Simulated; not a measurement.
# Single-point calculation of CH₆FGeNSi

The run: single-point calculation of CH₆FGeNSi, SMILES N[Si]1(F)[CH2][GeH2]1. Method and program: RKS PBE0-D4/def2-TZVPP.

The geometry comes from this level: PBE0-D4/def2-TZVP.

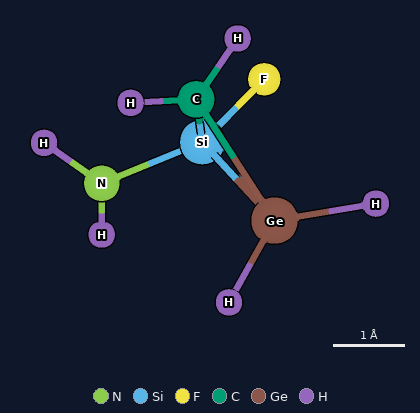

The input geometry (ball-and-stick view, seen at a tilt). Sticks mark near contacts.

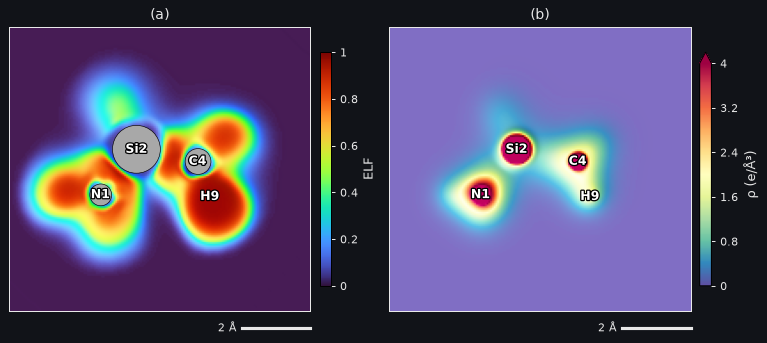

(a) electron localisation function; (b) total electron density on the plane of atoms N1, Si2 and C4. Grey discs, where drawn, cover atomic cores. The section cuts through N, Si, C and H sites. C–Si (1.84 Å): ρ at the midpoint is about 1 e/Å³; the ELF peaks at about 0.95 between the atoms, which marks a shared electron pair.

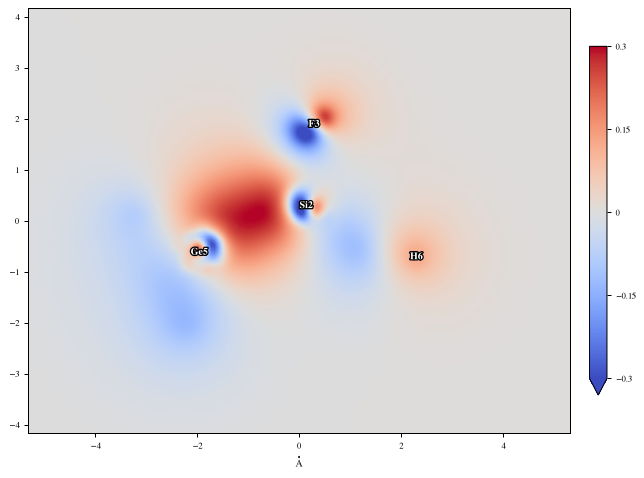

One frontier orbital on the plane of atoms F3, Si2 and Ge5 (values in Å⁻³ᐟ²; the overall sign is arbitrary). The HOMO, at −6.57 eV. It lies mainly on Ge5 (40 %), Si2 (25 %) and C4 (15 %).

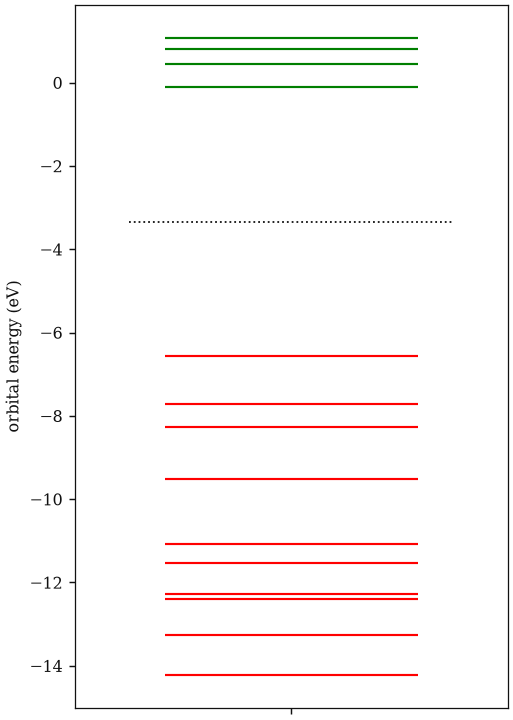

Orbital energies near the frontier; the dotted line parts filled from empty levels, and levels within 0.02 eV of each other stand side by side. Highest filled −6.57 eV, lowest empty −0.11 eV, 6.46 eV apart.

The input that produced these results follows, with the program's output.

### Input file
```yaml
crystal:
  periodic: [false, false, false]
  atoms:
    - {symbol: N, position_ang: [0.618172, 1.794712, 0.655327]}
    - {symbol: Si, position_ang: [0.719621, 0.129117, 0.374877]}
    - {symbol: F, position_ang: [1.993590, -0.583325, 1.031130]}
    - {symbol: C, position_ang: [-0.844756, -0.827186, 0.491053]}
    - {symbol: Ge, position_ang: [-0.231965, -0.798468, -1.476535]}
    - {symbol: H, position_ang: [0.252600, 2.156540, 1.521948]}
    - {symbol: H, position_ang: [1.234394, 2.447714, 0.200962]}
    - {symbol: H, position_ang: [-0.812629, -1.826547, 0.920173]}
    - {symbol: H, position_ang: [-1.781537, -0.318709, 0.705242]}
    - {symbol: H, position_ang: [-1.176742, -0.030059, -2.405198]}
    - {symbol: H, position_ang: [0.094553, -2.200792, -1.998178]}
basis:
  gaussian: {orbitals: def2-TZVPP}
hamiltonian: {xc: pbe0, dispersion: d4}
output: {orbitals: {seedname: orbitals}}
```

Command:
```bash
dft run in.yaml --threads 4 --pin off --events-out ev --progress --plain --max-ram 10444MiB
```

### The program's output
```
Functional definition: PBE0
  name "PBE0"
  cite "Adamo & Barone, J. Chem. Phys. 110, 6158 (1999) doi:10.1063/1.478522"
  cite "Perdew, Burke & Ernzerhof, Phys. Rev. Lett. 77, 3865 (1996) doi:10.1103/PhysRevLett.77.3865"
  parent pbe
  parameter a = 0.25
  parameter kappa = 0.804
  parameter beta = 0.06672455060314922
  exchange = (1 - a)*pbe_x(kappa = kappa, mu = beta*pi^2/3) + a*exact_x
  correlation = pbe_c(beta = beta)
1537 factors; their error is unknown
mean field evaluation 1: about -69712.7753 eV, gradient 8.2e1 eV
mean field evaluation 2: about -69698.2490 eV, gradient 1.1e2 eV
mean field evaluation 4: about -69725.4566 eV, gradient 6.0e0 eV
mean field evaluation 8: about -69725.5299 eV, gradient 1.5e-1 eV
mean field evaluation 16: about -69725.8268 eV, gradient 3.2e-5 eV
mean field -69725.82680201 eV, -2562.3768731108 hartree, gradient 4.4e-5 eV, S^2 0.000000; 0 other end points of the search recorded, 0 dependent functions left out
reference -69725.82683547 eV, -2562.3768743405 hartree; 37, 37 occupied and 230, 230 virtual orbitals, 1537 factors
Total energy: -69726.04739728 eV, -2562.3849798378 hartree
```

### Summary

```csv
quantity,value
outcome,converged
total energy,−69726.0474 eV
mean-field energy,−69725.8268 eV
dispersion energy,−0.2206 eV
SCF solution under orbital rotations,stable
HOMO,−6.57 eV
LUMO,−0.11 eV
hardware,"4 threads of Arm Neoverse V1, 23 GiB of memory available, shared host"
wall time,4.6 s (CPU time 17 s)
peak memory,0.82 GiB
```
